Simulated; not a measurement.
**Run report: Mg₁₂BCl₃O₁₂, geometry relaxation (part 2 of 3)**

The same run, continued: Mg₁₂BCl₃O₁₂ (slab, 28 atoms in the cell); DFT PBEsol, scalar-relativistic, plane waves, PAW, PAW set soft_1, no spin polarisation; cutoff 420 eV, 2×2×1 k-mesh, Gaussian smearing of 0.05 eV. The structure derives from an entry of the Crystallography Open Database. The input holds or restrains some coordinates. It belongs to a series of runs on one base structure; here: end point B relaxed.

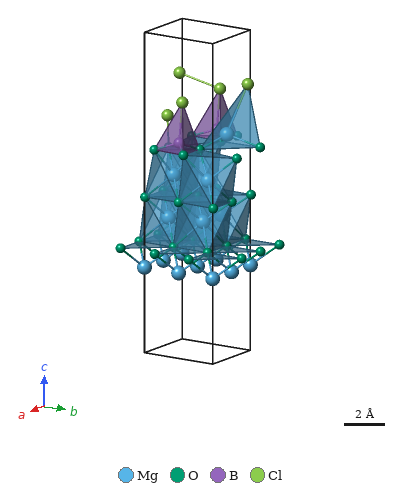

Fig. 1: The geometry at step 21 of the log (polyhedral view of the cell of the calculation, with the vacuum cut short, seen slightly off an axis; polyhedra are completed across the faces of the cell).

**Output, continued**
```
relax step   8: F+E_penalty+E_count = -33027.22983684 eV  Δ(F+E_penalty+E_count) = -7.147e-1 eV  max|allowed force component| = 9.214e-1 eV/Å  Δτ_max = 0.1946 Å  (11 SCF iters, dr2 threshold 1.00e-4 eV, accepted)
preconditioner: auto → LDOS  [insulator: Δε(μ)=0.140 eV  Ē_g=14.447 eV  σ=0.050 eV  W_gap=0.95  n_scr=98 (ndim 8)  ℏωp=18.5 eV  f_vac=0.403  D(μ)=1.64/eV (n_scr^D=4)  ε∞_Penn≈2.6  β→1.0]
relax step   9: F+E_penalty+E_count = -33027.63611803 eV  Δ(F+E_penalty+E_count) = -4.063e-1 eV  max|allowed force component| = 4.233e-1 eV/Å  Δτ_max = 0.2000 Å  (7 SCF iters, dr2 threshold 1.00e-4 eV, accepted)
preconditioner: auto → LDOS  [insulator: Δε(μ)=0.141 eV  Ē_g=14.397 eV  σ=0.050 eV  W_gap=0.95  n_scr=98 (ndim 8)  ℏωp=18.5 eV  f_vac=0.397  D(μ)=1.55/eV (n_scr^D=4)  ε∞_Penn≈2.7  β→1.0]
preconditioner: auto → Resta (q_TF=auto, 2.387 Å⁻¹)  ε∞=2.7  [insulator: Δε(μ)=0.192 eV  Ē_g=14.412 eV  σ=0.050 eV  W_gap=0.99  n_scr=98 (ndim 8)  ℏωp=18.5 eV  f_vac=0.397  D(μ)=0.28/eV (n_scr^D=0)  ε∞_Penn≈2.7  vacuum switching on, ρ_ref=1.5e-2 e/Å³  β→0.5]
relax step  10: F+E_penalty+E_count = -33027.88899708 eV  Δ(F+E_penalty+E_count) = -2.529e-1 eV  max|allowed force component| = 5.710e-1 eV/Å  Δτ_max = 0.2000 Å  (7 SCF iters, dr2 threshold 3.78e-5 eV, accepted)
preconditioner: auto → LDOS  [insulator: Δε(μ)=0.166 eV  Ē_g=14.329 eV  σ=0.050 eV  W_gap=0.98  n_scr=98 (ndim 8)  ℏωp=18.5 eV  f_vac=0.392  D(μ)=0.72/eV (n_scr^D=2)  ε∞_Penn≈2.7  β→1.0]
relax step  11: F+E_penalty+E_count = -33028.13418695 eV  Δ(F+E_penalty+E_count) = -2.452e-1 eV  max|allowed force component| = 1.197e0 eV/Å  Δτ_max = 0.1970 Å  (8 SCF iters, dr2 threshold 6.88e-5 eV, accepted)
preconditioner: auto → LDOS  [insulator: Δε(μ)=0.160 eV  Ē_g=14.302 eV  σ=0.050 eV  W_gap=0.98  n_scr=98 (ndim 8)  ℏωp=18.5 eV  f_vac=0.386  D(μ)=0.87/eV (n_scr^D=2)  ε∞_Penn≈2.7  β→1.0]
relax step  12: F+E_penalty+E_count = -33028.55108116 eV  Δ(F+E_penalty+E_count) = -4.169e-1 eV  max|allowed force component| = 1.829e0 eV/Å  Δτ_max = 0.1975 Å  (8 SCF iters, dr2 threshold 1.00e-4 eV, accepted)
preconditioner: auto → LDOS  [insulator: Δε(μ)=0.104 eV  Ē_g=14.336 eV  σ=0.050 eV  W_gap=0.86  n_scr=98 (ndim 8)  ℏωp=18.5 eV  f_vac=0.383  D(μ)=3.82/eV (n_scr^D=6)  ε∞_Penn≈2.7  β→1.0]
relax step  13: F+E_penalty+E_count = -33029.18406727 eV  Δ(F+E_penalty+E_count) = -6.330e-1 eV  max|allowed force component| = 2.260e0 eV/Å  Δτ_max = 0.1948 Å  (9 SCF iters, dr2 threshold 1.00e-4 eV, accepted)
preconditioner: auto → LDOS  [insulator: Δε(μ)=0.050 eV  Ē_g=14.353 eV  σ=0.050 eV  W_gap=0.52  n_scr=98 (ndim 8)  ℏωp=18.5 eV  f_vac=0.378  D(μ)=8.82/eV (n_scr^D=52)  ε∞_Penn≈2.7  β→1.0]
relax step  14: F+E_penalty+E_count = -33029.79125329 eV  Δ(F+E_penalty+E_count) = -6.072e-1 eV  max|allowed force component| = 2.275e0 eV/Å  Δτ_max = 0.1949 Å  (12 SCF iters, dr2 threshold 1.00e-4 eV, accepted)
preconditioner: auto → LDOS  [insulator: Δε(μ)=0.071 eV  Ē_g=14.439 eV  σ=0.050 eV  W_gap=0.69  n_scr=98 (ndim 8)  ℏωp=18.5 eV  f_vac=0.379  D(μ)=6.85/eV (n_scr^D=38)  ε∞_Penn≈2.6  β→1.0]
relax step  15: F+E_penalty+E_count = -33030.22082353 eV  Δ(F+E_penalty+E_count) = -4.296e-1 eV  max|allowed force component| = 1.376e0 eV/Å  Δτ_max = 0.2000 Å  (10 SCF iters, dr2 threshold 1.00e-4 eV, accepted)
preconditioner: auto → LDOS  [metal: Δε(μ)=0.045 eV  Ē_g=14.477 eV  σ=0.050 eV  W_gap=0.47  n_scr=98 (ndim 8)  ℏωp=18.5 eV  f_vac=0.375  D(μ)=9.25/eV (n_scr^D=52)  β→1.0]
relax step  16: F+E_penalty+E_count = -33030.41150025 eV  Δ(F+E_penalty+E_count) = -1.907e-1 eV  max|allowed force component| = 2.151e0 eV/Å  Δτ_max = 0.1902 Å  (10 SCF iters, dr2 threshold 1.00e-4 eV, accepted)
preconditioner: auto → LDOS  [insulator: Δε(μ)=0.062 eV  Ē_g=14.488 eV  σ=0.050 eV  W_gap=0.62  n_scr=98 (ndim 8)  ℏωp=18.5 eV  f_vac=0.372  D(μ)=7.69/eV (n_scr^D=52)  ε∞_Penn≈2.6  β→1.0]
relax step  17: F+E_penalty+E_count = -33030.64195455 eV  Δ(F+E_penalty+E_count) = -2.305e-1 eV  max|allowed force component| = 9.343e-1 eV/Å  Δτ_max = 0.2000 Å  (9 SCF iters, dr2 threshold 1.00e-4 eV, accepted)
preconditioner: auto → LDOS  [insulator: Δε(μ)=0.078 eV  Ē_g=14.468 eV  σ=0.050 eV  W_gap=0.73  n_scr=98 (ndim 8)  ℏωp=18.5 eV  f_vac=0.370  D(μ)=6.15/eV (n_scr^D=38)  ε∞_Penn≈2.6  β→1.0]
relax step  18: F+E_penalty+E_count = -33030.82815580 eV  Δ(F+E_penalty+E_count) = -1.862e-1 eV  max|allowed force component| = 9.413e-1 eV/Å  Δτ_max = 0.1917 Å  (9 SCF iters, dr2 threshold 1.00e-4 eV, accepted)
preconditioner: auto → LDOS  [insulator: Δε(μ)=0.061 eV  Ē_g=14.428 eV  σ=0.050 eV  W_gap=0.56  n_scr=98 (ndim 8)  ℏωp=18.5 eV  f_vac=0.368  D(μ)=15.44/eV (n_scr^D=110)  ε∞_Penn≈2.6  β→1.0]
relax step  19: F+E_penalty+E_count = -33031.04897451 eV  Δ(F+E_penalty+E_count) = -2.208e-1 eV  max|allowed force component| = 1.137e0 eV/Å  Δτ_max = 0.1953 Å  (8 SCF iters, dr2 threshold 1.00e-4 eV, accepted)
preconditioner: auto → LDOS  [insulator: Δε(μ)=0.056 eV  Ē_g=14.389 eV  σ=0.050 eV  W_gap=0.58  n_scr=98 (ndim 8)  ℏωp=18.5 eV  f_vac=0.366  D(μ)=29.07/eV (n_scr^D=276)  ε∞_Penn≈2.7  β→1.0]
  greatest PAW one-centre occupation: 1.000 electrons in one spin orbital (limit 2), on the Mg atom at site 10 (counted from 0), in its partial waves of l = 1
relax step  20: F+E_penalty+E_count = -33031.28923842 eV  Δ(F+E_penalty+E_count) = -2.403e-1 eV  max|allowed force component| = 1.056e0 eV/Å  Δτ_max = 0.1951 Å  (8 SCF iters, dr2 threshold 1.00e-4 eV, accepted)
preconditioner: auto → LDOS  [metal: Δε(μ)=0.030 eV  Ē_g=14.345 eV  σ=0.050 eV  W_gap=0.32  n_scr=98 (ndim 8)  ℏωp=18.5 eV  f_vac=0.366  D(μ)=36.53/eV (n_scr^D=422)  β→1.0]
relax step  21: F+E_penalty+E_count = -33031.54190055 eV  Δ(F+E_penalty+E_count) = -2.527e-1 eV  max|allowed force component| = 7.218e-1 eV/Å  Δτ_max = 0.1950 Å  (9 SCF iters, dr2 threshold 1.00e-4 eV, accepted)
preconditioner: auto → LDOS  [metal: Δε(μ)=0.008 eV  Ē_g=14.193 eV  σ=0.050 eV  W_gap=0.09  n_scr=98 (ndim 8)  ℏωp=18.5 eV  f_vac=0.365  D(μ)=33.62/eV (n_scr^D=350)  β→1.0]
relax step  22: F+E_penalty+E_count = -33031.74132459 eV  Δ(F+E_penalty+E_count) = -1.994e-1 eV  max|allowed force component| = 4.616e-1 eV/Å  Δτ_max = 0.1984 Å  (12 SCF iters, dr2 threshold 1.00e-4 eV, accepted)
preconditioner: auto → LDOS  [metal: Δε(μ)=0.033 eV  Ē_g=14.090 eV  σ=0.050 eV  W_gap=0.36  n_scr=98 (ndim 8)  ℏωp=18.5 eV  f_vac=0.363  D(μ)=30.92/eV (n_scr^D=302)  β→1.0]
relax step  23: F+E_penalty+E_count = -33031.83401419 eV  Δ(F+E_penalty+E_count) = -9.269e-2 eV  max|allowed force component| = 2.676e-1 eV/Å  Δτ_max = 0.2000 Å  (12 SCF iters, dr2 threshold 8.71e-5 eV, accepted)
preconditioner: auto → LDOS  [insulator: Δε(μ)=0.329 eV  Ē_g=14.065 eV  σ=0.050 eV  W_gap=0.80  n_scr=98 (ndim 8)  ℏωp=18.5 eV  f_vac=0.363  D(μ)=21.06/eV (n_scr^D=190)  ε∞_Penn≈2.7  β→1.0]
relax step  24: F+E_penalty+E_count = -33031.90311911 eV  Δ(F+E_penalty+E_count) = -6.910e-2 eV  max|allowed force component| = 2.619e-1 eV/Å  Δτ_max = 0.1950 Å  (19 SCF iters, dr2 threshold 2.41e-5 eV, accepted)
preconditioner: auto → LDOS  [insulator: Δε(μ)=0.873 eV  Ē_g=14.017 eV  σ=0.050 eV  W_gap=0.65  n_scr=98 (ndim 8)  ℏωp=18.5 eV  f_vac=0.366  D(μ)=21.72/eV (n_scr^D=214)  ε∞_Penn≈2.7  β→1.0]
relax step  25: F+E_penalty+E_count = -33031.98048469 eV  Δ(F+E_penalty+E_count) = -7.737e-2 eV  max|allowed force component| = 2.806e-1 eV/Å  Δτ_max = 0.1951 Å  (10 SCF iters, dr2 threshold 2.31e-5 eV, accepted)
preconditioner: auto → LDOS  [insulator: Δε(μ)=0.091 eV  Ē_g=13.976 eV  σ=0.050 eV  W_gap=0.79  n_scr=98 (ndim 8)  ℏωp=18.5 eV  f_vac=0.366  D(μ)=8.43/eV (n_scr^D=52)  ε∞_Penn≈2.8  β→1.0]
relax step  26: F+E_penalty+E_count = -33032.02558136 eV  Δ(F+E_penalty+E_count) = -4.510e-2 eV  max|allowed force component| = 5.780e-1 eV/Å  Δτ_max = 0.1964 Å  (9 SCF iters, dr2 threshold 7.54e-5 eV, accepted)
preconditioner: auto → LDOS  [insulator: Δε(μ)=0.917 eV  Ē_g=14.050 eV  σ=0.050 eV  W_gap=0.57  n_scr=98 (ndim 8)  ℏωp=18.5 eV  f_vac=0.366  D(μ)=19.47/eV (n_scr^D=164)  ε∞_Penn≈2.7  β→1.0]
relax step  27: F+E_penalty+E_count = -33032.05977497 eV  Δ(F+E_penalty+E_count) = -3.419e-2 eV  max|allowed force component| = 1.916e-1 eV/Å  Δτ_max = 0.1136 Å  (9 SCF iters, dr2 threshold 1.00e-4 eV, accepted)
preconditioner: auto → LDOS  [metal: Δε(μ)=0.051 eV  Ē_g=14.016 eV  σ=0.050 eV  W_gap=0.46  n_scr=98 (ndim 8)  ℏωp=18.5 eV  f_vac=0.364  D(μ)=17.22/eV (n_scr^D=134)  β→1.0]
relax step  28: F+E_penalty+E_count = -33032.06631775 eV  Δ(F+E_penalty+E_count) = -6.543e-3 eV  max|allowed force component| = 2.950e-1 eV/Å  Δτ_max = 0.1527 Å  (12 SCF iters, dr2 threshold 4.04e-6 eV, accepted)
preconditioner: auto → LDOS  [insulator: Δε(μ)=1.315 eV  Ē_g=14.077 eV  σ=0.050 eV  W_gap=0.56  n_scr=98 (ndim 8)  ℏωp=18.5 eV  f_vac=0.362  D(μ)=19.42/eV (n_scr^D=164)  ε∞_Penn≈2.7  β→1.0]
relax step  29: F+E_penalty+E_count = -33032.08131946 eV  Δ(F+E_penalty+E_count) = -1.500e-2 eV  max|allowed force component| = 2.132e-1 eV/Å  Δτ_max = 0.1001 Å  (11 SCF iters, dr2 threshold 9.57e-6 eV, accepted)
preconditioner: auto → LDOS  [insulator: Δε(μ)=1.452 eV  Ē_g=14.098 eV  σ=0.050 eV  W_gap=0.62  n_scr=98 (ndim 8)  ℏωp=18.5 eV  f_vac=0.361  D(μ)=20.35/eV (n_scr^D=190)  ε∞_Penn≈2.7  β→1.0]
relax step  30: F+E_penalty+E_count = -33032.09000474 eV  Δ(F+E_penalty+E_count) = -8.685e-3 eV  max|allowed force component| = 8.554e-2 eV/Å  Δτ_max = 0.0939 Å  (8 SCF iters, dr2 threshold 2.37e-5 eV, accepted)
preconditioner: auto → LDOS  [insulator: Δε(μ)=1.553 eV  Ē_g=14.112 eV  σ=0.050 eV  W_gap=0.60  n_scr=98 (ndim 8)  ℏωp=18.5 eV  f_vac=0.359  D(μ)=20.09/eV (n_scr^D=190)  ε∞_Penn≈2.7  β→1.0]
relax step  31: F+E_penalty+E_count = -33032.09063064 eV  Δ(F+E_penalty+E_count) = -6.259e-4 eV  max|allowed force component| = 5.860e-2 eV/Å  Δτ_max = 0.0743 Å  (12 SCF iters, dr2 threshold 1.18e-6 eV, accepted)
preconditioner: auto → LDOS  [metal: Δε(μ)=0.046 eV  Ē_g=14.094 eV  σ=0.050 eV  W_gap=0.41  n_scr=98 (ndim 8)  ℏωp=18.5 eV  f_vac=0.359  D(μ)=18.36/eV (n_scr^D=134)  β→1.0]
relax step  32: F+E_penalty+E_count = -33032.09110625 eV  Δ(F+E_penalty+E_count) = -4.756e-4 eV  max|allowed force component| = 1.977e-2 eV/Å  Δτ_max = 0.0229 Å  (12 SCF iters, accepted)
Free energy (F): -33032.091106 eV
Harris-Foulkes:  -33032.091106 eV  (|F-HF|=6.90e-8)
Internal energy: -33032.067779 eV  (E = F + TS)
E sigma→0 (E₀):  -33032.079443 eV
Entropy (-TS):   -0.023327 eV (-0.833 meV/atom)
Fermi energy:    2.542342 eV
--- Per-component energies (eV) ---
  E_band       = -4945.730166
  E_kinetic    = 3450.012508
  E_local      = -140762.200171  (includes V_loc(G=0)·N_el)
  E_nonlocal   = 3083.191730
  E_hartree    = 66111.498469
  E_xc         = -1545.482106
  E_vxc        = -1924.247801  (∫ρ·V_xc dr)
  E_paw        = -7352.776455  (= ΣΔE_a)
  E_vpaw       = -1015.436590  (= ΣTr[D̂ρ^β])
  E_aug_tail   = 0.007287  (compensation charges beyond the density's cutoff)
  E_ewald      = 43982.301149
  E_core_change = 1.379810  (= ΣΔE_core)
  E_smearing   = -0.023327  (= −TS)
  E_closure    = -0.000000  (closes the sum)
  Σ components = -33032.091106   (vs F -33032.091106, Δ=0.00e0)
--- Forces (eV/Å), atoms counted from 1 ---
  atom   1  Mg     0.04251578    -0.02461038    -0.83694501
[...]
  atom   2  O     -0.00905727     0.00263422     0.89079790
  atom   3  Mg    -0.00195896     0.00085207    -0.73423291
  atom   4  O     -0.15804761     0.08942093     0.78678519
  atom   5  Mg    -0.04282287    -0.02654563    -0.83404009
  atom   6  O      0.00431474    -0.18046545     0.78136777
  atom   7  Mg     0.00156570     0.05013429    -0.83432539
  atom   8  O      0.15609046     0.08330800     0.78341266
  atom   9  Mg     0.00398995     0.00056441    -0.00721218
  atom  10  O      0.00001992    -0.00028876     0.00188912
  atom  11  Mg    -0.00105064     0.00115770    -0.00037475
  atom  12  O     -0.00419909     0.00105241     0.00323918
  atom  13  Mg    -0.00003996    -0.00160044    -0.00650716
  atom  14  O     -0.00287920    -0.00362431     0.00448735
  atom  15  Mg     0.00471694     0.00429797    -0.00749341
  atom  16  O      0.00031714     0.00208472     0.00552328
  atom  17  Mg    -0.00244013     0.00106714     0.00372892
  atom  18  O     -0.00077789     0.00110085     0.01977059
  atom  19  Mg    -0.00966568     0.00180973     0.00998561
  atom  20  O      0.00305382    -0.00384126    -0.00767685
  atom  21  Mg     0.00640186    -0.00244032     0.00530405
  atom  22  O     -0.00427592    -0.00080001     0.00369029
  atom  23  Mg     0.00492549    -0.00273226    -0.00144367
  atom  24  O      0.00545737     0.00517330    -0.00013752
  atom  25  B     -0.00192596     0.00139585    -0.00693084
  atom  26  Cl     0.00440377     0.00085615    -0.01227290
  atom  27  Cl    -0.00314231     0.00153018    -0.01165254
  atom  28  Cl     0.00453201    -0.00145920     0.00124378
  max |Σ_I F_I| component: 3.19e-5 eV/Å
--- Relaxed structure (32 steps of the walk, 32 accepted, 0 SCFs on fresh bases) ---
  F+E_penalty+E_count = -33032.09110625 eV   max|allowed force component| = 1.977e-2 eV/Å
  atoms:
    - { symbol: Mg, position: [0.0, 0.0, 0.05380851] }
    - { symbol: O, position: [0.33333337999999996, 0.83333332, 0.11390638] }
    - { symbol: Mg, position: [2.0000000044984034e-8, 0.49999998999999995, 0.05380851] }
    - { symbol: O, position: [0.3333333600000001, 0.33333333, 0.11390638] }
    - { symbol: Mg, position: [0.50000002, 0.0, 0.05380851] }
    - { symbol: O, position: [0.8333334000000001, 0.83333332, 0.11390638] }
    - { symbol: Mg, position: [0.5000000400000002, 0.49999998999999995, 0.05380851] }
    - { symbol: O, position: [0.83333339, 0.33333333, 0.11390638] }
    - { symbol: Mg, position: [0.6612009826956395, 0.6692693290115956, 0.190494343195327] }
    - { symbol: O, position: [0.999383771817461, 0.5001578166678106, 0.25244980799100547] }
    - { symbol: Mg, position: [0.6667984830982373, 0.16649355846244718, 0.1861361125798883] }
    - { symbol: O, position: [0.9914312511311629, 1.0041279562131313, 0.24937464065550044] }
    - { symbol: Mg, position: [0.16919240478451064, 0.6696984097610289, 0.19071684784297457] }
    - { symbol: O, position: [0.5043651259084163, 0.4919941252925319, 0.2491338591538171] }
    - { symbol: Mg, position: [0.16920065669019885, 0.16079147463136434, 0.19072395297117073] }
    - { symbol: O, position: [0.5044041444226183, 0.0034027705056533394, 0.24912371254938134] }
    - { symbol: Mg, position: [0.3371174448618422, 0.3312775445270809, 0.31736225627396614] }
    - { symbol: O, position: [0.6669019940355707, 0.16631616164653262, 0.3794165024558366] }
    - { symbol: Mg, position: [0.3321173418087507, 0.8337693546844888, 0.44094508441359204] }
    - { symbol: O, position: [0.7167842613761284, 0.6413243321963051, 0.3992200263052063] }
    - { symbol: Mg, position: [0.8317797737711659, 0.3321196500374373, 0.31842266155062543] }
    - { symbol: O, position: [0.1462476926553759, 0.2108496429251651, 0.3948097056468266] }
    - { symbol: Mg, position: [0.8318078347674795, 0.8356531214064272, 0.3184592240801172] }
    - { symbol: O, position: [0.14618997474788498, 0.6423637214166379, 0.3948766779435497] }
    - { symbol: B, position: [0.006335123004099635, 0.4965172778997458, 0.41457405577699197] }
    - { symbol: Cl, position: [-0.3506740720049917, 1.1748806280222577, 0.4676656039003994] }
    - { symbol: Cl, position: [0.1677100804746111, -0.08443534547266954, 0.5631373236078265] }
    - { symbol: Cl, position: [0.12283220311015458, 0.4379785997055814, 0.556245525563054] }
```

**Trajectory as extended XYZ (Å, eV, eV/Å), 8 of the 32 frames kept, from step=1 to step=32**
```
28
Lattice="5.4716 0.0000 0.0000 2.7358 4.7385 0.0000 0.0000 0.0000 18.5844" Properties=species:S:1:pos:R:3:forces:R:3 step=1 energy=-33012.00124
Mg    0.0000    0.0000    1.0000    0.0037  -0.0025  -2.9284
O     4.1037    3.9488    2.1169   -0.0058  -0.0037  -0.3090
Mg    1.3679    2.3693    1.0000    0.0006  -0.0002  -2.9297
O     2.7358    1.5795    2.1169    0.0080  -0.0004  -0.3258
Mg    2.7358    0.0000    1.0000   -0.0012   0.0007  -2.9279
O     6.8395    3.9488    2.1169   -0.0005  -0.0015  -0.3026
Mg    4.1037    2.3693    1.0000   -0.0019   0.0013  -2.9297
O     5.4716    1.5795    2.1169    0.0007   0.0034  -0.3054
Mg    5.4716    3.1590    3.2338    0.0002   0.0086   0.9789
O     6.8395    2.3693    4.3507    0.1935  -0.1153  -0.8968
Mg    4.1037    0.7898    3.2338   -0.0182   0.0019   0.9253
O     8.2074    4.7385    4.3507    0.0438   0.0041  -0.8851
Mg    2.7358    3.1590    3.2338    0.0008  -0.0109   0.9184
O     4.1037    2.3693    4.3507   -0.0855  -0.0876  -0.8676
Mg    1.3679    0.7898    3.2338    0.0173  -0.0012   0.9157
O     2.7358    0.0000    4.3507   -0.1043   0.0637  -0.9653
Mg    2.7358    1.5795    5.4675    0.3830   0.0034   1.7886
O     4.1037    0.7898    6.5844    1.9648  -0.5927  -0.8954
Mg    4.1037    3.9488    5.4675    0.3584  -0.4112   2.3471
O     5.4716    3.1590    6.5844    2.0056  -2.3367   1.3670
Mg    5.4716    1.5795    5.4675   -0.3472   0.2908   2.5802
O     1.3679    0.7898    6.5844   -0.6723   1.1946  -4.9264
Mg    6.8395    3.9488    5.4675   -0.2460  -0.0093   2.0685
O     2.7358    3.1590    6.5844   -0.5611  -0.4906  -4.9683
B     1.3679    2.3693    7.8344   -1.2181   1.2380  -2.0000
Cl    0.4560    5.0018    7.9544    5.8372   0.6473   1.7151
Cl    1.3720    0.6293    8.2954   -6.8319   1.1724   7.8876
Cl    2.8727    3.2428    8.2954   -0.7232  -0.5661   5.8699
```

A run of the PBEsol relaxation behind this (28 atoms in its input) took 5.1 min on 2 threads of Arm Neoverse V1, with a peak memory of 1 GiB. The command was `dft run input.yaml --threads 2 --pin off --max-ram 5120MiB --backend cpu --events-out ev --progress --plain --runs-dir out`. The host was shared, so the time is rough. The program was a development build.
